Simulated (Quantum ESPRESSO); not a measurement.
**Energy of MnSe along an even scaling of the cell**

System: MnSe (F-43m, 2 atoms in the cell).
Method: Kohn-Sham DFT of a periodic cell, LDA, GBRV 1.5 LDA, spin-polarised (Quantum ESPRESSO 7.5).

The 7 runs differ only in the geometry, by an even scaling of the cell at fixed fractional positions. The structure derives from an entry of the Crystallography Open Database.

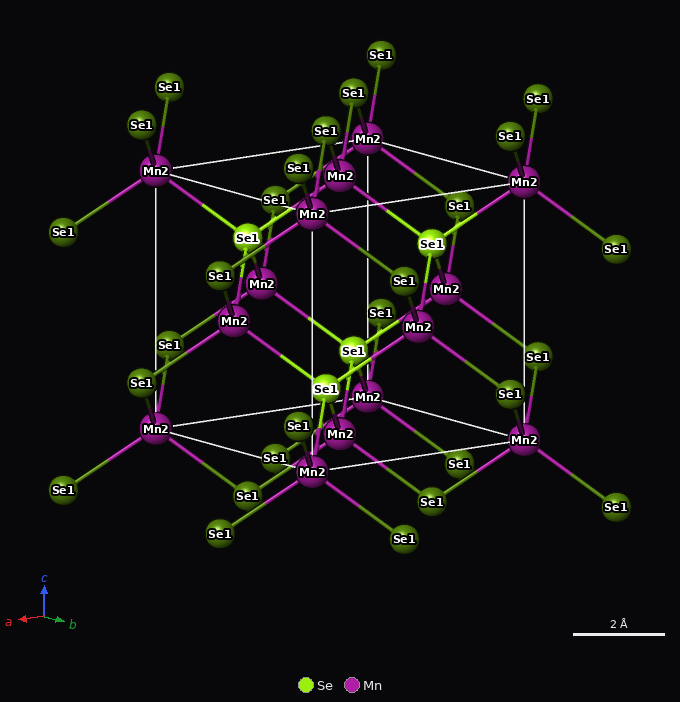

Figure 1. The structure of run 4 (ball-and-stick view of the cell 4 times as large as that of the calculation, set on its symmetry axes, seen at an oblique angle; neighbours outside the cell are drawn fainter; atoms are numbered from 1 in the order of the input). An atom can appear more than once, as a periodic image.

### Input of run 4
```
&CONTROL
  calculation = 'scf'
  prefix = 'pwscf'
  outdir = './tmp'
  pseudo_dir = './pseudo'
  tstress = .true.
  disk_io = 'nowf'
/
&SYSTEM
  ibrav = 0
  nat = 2
  ntyp = 2
  ecutwfc = 45
  ecutrho = 360
  nbnd = 20
  occupations = 'smearing'
  smearing = 'fd'
  degauss = 0.00367493
  nspin = 2
  starting_magnetization(1) = 0
  starting_magnetization(2) = 0.2667
/
&ELECTRONS
  conv_thr = 4d-10
  electron_maxstep = 120
  mixing_beta = 0.3
/
ATOMIC_SPECIES
Se    78.9710 se_lda_v1.uspp.F.UPF
Mn    54.9380 mn_lda_v1.5.uspp.F.UPF
CELL_PARAMETERS angstrom
   0.0000000000    2.9100000000    2.9100000000
   2.9100000000    0.0000000000    2.9100000000
   2.9100000000    2.9100000000    0.0000000000
ATOMIC_POSITIONS crystal
Se     0.7500000000    0.7500000000    0.7500000000
Mn     0.0000000000    0.0000000000    0.0000000000
K_POINTS automatic
8 8 8 0 0 0
```

Command:
```bash
OMP_NUM_THREADS=1 mpirun -n 2 pw.x -nk 2 -in pw.in > pw.out
```

Run 5 differs from it as follows:
```diff
-   0.0000000000    2.9100000000    2.9100000000
-   2.9100000000    0.0000000000    2.9100000000
-   2.9100000000    2.9100000000    0.0000000000
+   0.0000000000    2.9292720848    2.9292720848
+   2.9292720848    0.0000000000    2.9292720848
+   2.9292720848    2.9292720848    0.0000000000
```

### Results, with one run withheld

| run | volume per atom (Å³) | free energy per atom, from the lowest run given (meV) | pressure (GPa) |
| --- | --- | --- | --- |
| 1 | 23.164 | 0.00 | −1.28 |
| 2 | 23.656 | 4.65 | −2.00 |
| 3 | 24.149 | 11.54 | −2.68 |
| 4 | 24.642 | 20.31 | −3.27 |
| 5 | 25.135 | ? | ? |
| 6 | 25.628 | 43.72 | −4.57 |
| 7 | 26.121 | 58.46 | −5.21 |

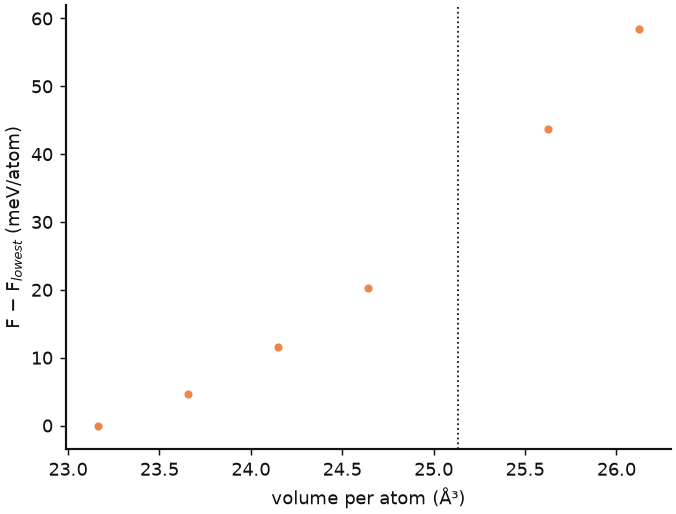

Figure 2. Free energy per atom of the runs given; the dotted line marks run 5.

Fit the runs given and predict run 5.

A cubic polynomial in V^(−2/3) (the Birch–Murnaghan form), fitted to the 6 runs given, misses them by at most 0.08 meV per atom. With x = V^(−2/3) − 0.11847 Å⁻², it reads F = 17.986 − 5856 x + 4.5851e+05 x² − 8.1766e+06 x³ (meV per atom). At run 5 it gives 31.04 meV per atom, and the run itself gives 31.01. The slope of the fit gives a pressure −dF/dV of −3.82 GPa there, and the run prints −3.90 GPa. The two needn't agree exactly: the fit is approximate, and the printed stress is taken on a finite basis. The fit has no minimum inside this range.

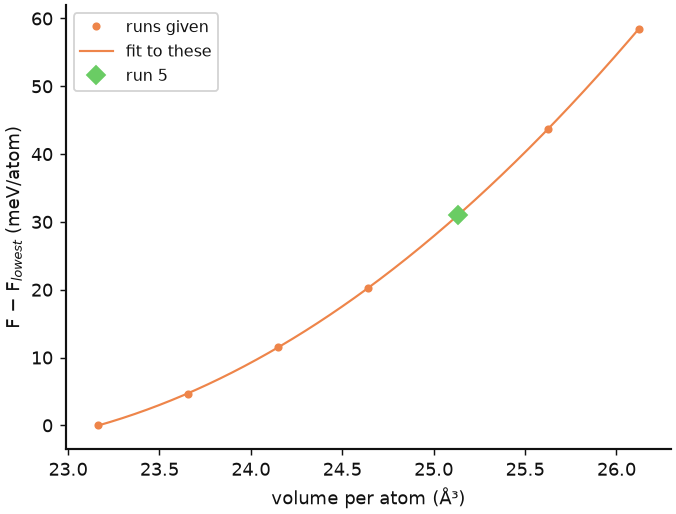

Figure 3. The fit and the withheld run.

### Some lines of the output (run 5)
```
[...]
     total energy              =    -254.36483614 Ry
     total energy              =    -254.36839411 Ry
     total energy              =    -254.36909431 Ry
     total energy              =    -254.36918453 Ry
     total energy              =    -254.36920243 Ry
     total energy              =    -254.36920735 Ry
     total energy              =    -254.36920863 Ry
     total energy              =    -254.36920893 Ry
     total energy              =    -254.36920896 Ry
     the Fermi energy is     6.3995 ev
!    total energy              =    -254.36920896 Ry
     The total energy is F=E-TS. E is the sum of the following terms:
     Computing stress (Cartesian axis) and pressure
          total   stress  (Ry/bohr**3)                   (kbar)     P=      -38.96
```

Notes on the run: negative rho.

Cost: 7 timed runs behind this (LDA single point; inputs of 2 atoms) took 15 to 16 s of wall time each (median 16 s), on 2 MPI ranks of Intel Xeon 6975P-C (Granite Rapids). The hosts were shared with other jobs, which can slow a run.
